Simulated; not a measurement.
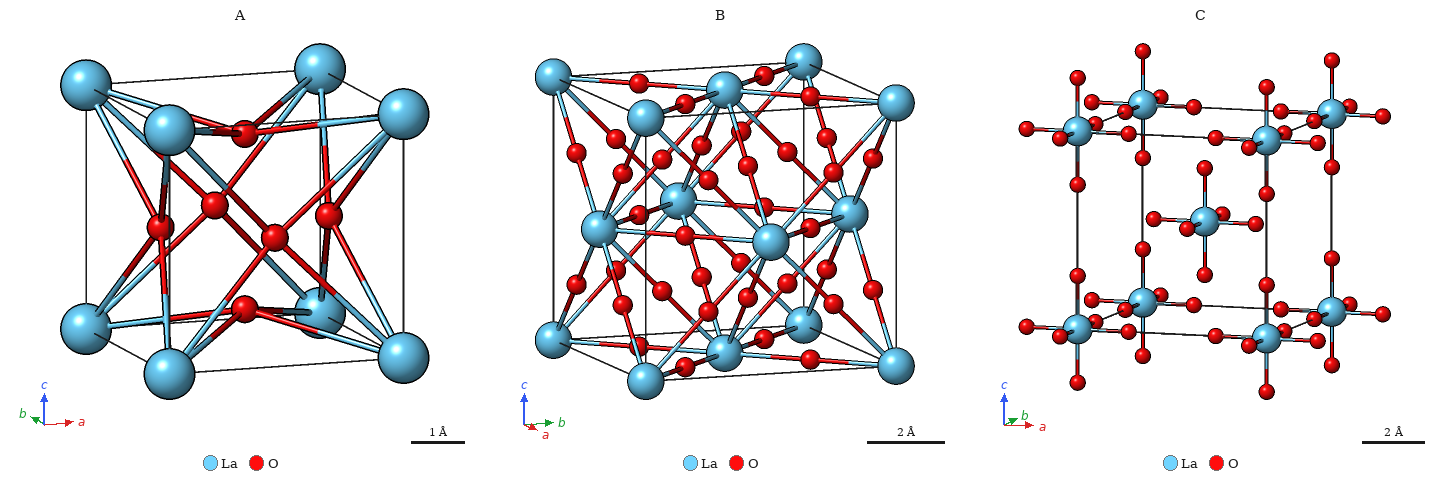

Three structures of LaO6, each relaxed to rest (conventional cells in solid outline, small ones repeated, each panel with its own scale). Method: DFT PBE, scalar-relativistic, plane waves, PAW, without spin polarisation.

Question: What are the structures shown?

Answer: A: 7 atoms a cell on a primitive cubic lattice, Pm-3m; B: 28 atoms a cell on a face-centred cubic lattice, Fm-3m; C: 14 atoms a cell on a body-centred cubic lattice, Im-3m.

Question: Which of these is lowest in energy, and how far above it do the others lie?

Answer: A, then B (+347 meV/atom) and C (+752 meV/atom), energies at zero smearing.

Question: Collect the results in a table.

Answer:
| panel | structure | E − E(lowest) (meV/atom) | volume (Å³/atom) | gap (eV) |
| --- | --- | --- | --- | --- |
| A | Pm-3m | 0 | 14.8 | metal |
| B | Fm-3m | 347 | 12.2 | metal |
| C | Im-3m | 752 | 19.8 | metal |

Some of these may be structure types tried for this composition rather than known phases, and the most stable form need not be among them. Gaps are taken on the k-mesh or band path of each run.

Wall times with 7 atoms in the input: PBE cell relaxation (2 runs), 12 to 35 s each; PBE single point, 98 s. They ran on one thread of Arm Neoverse V1 or Intel Xeon 6975P-C (Granite Rapids). Each time covers all that its run computed. The hosts were shared, so the times are rough. The program was a development build.
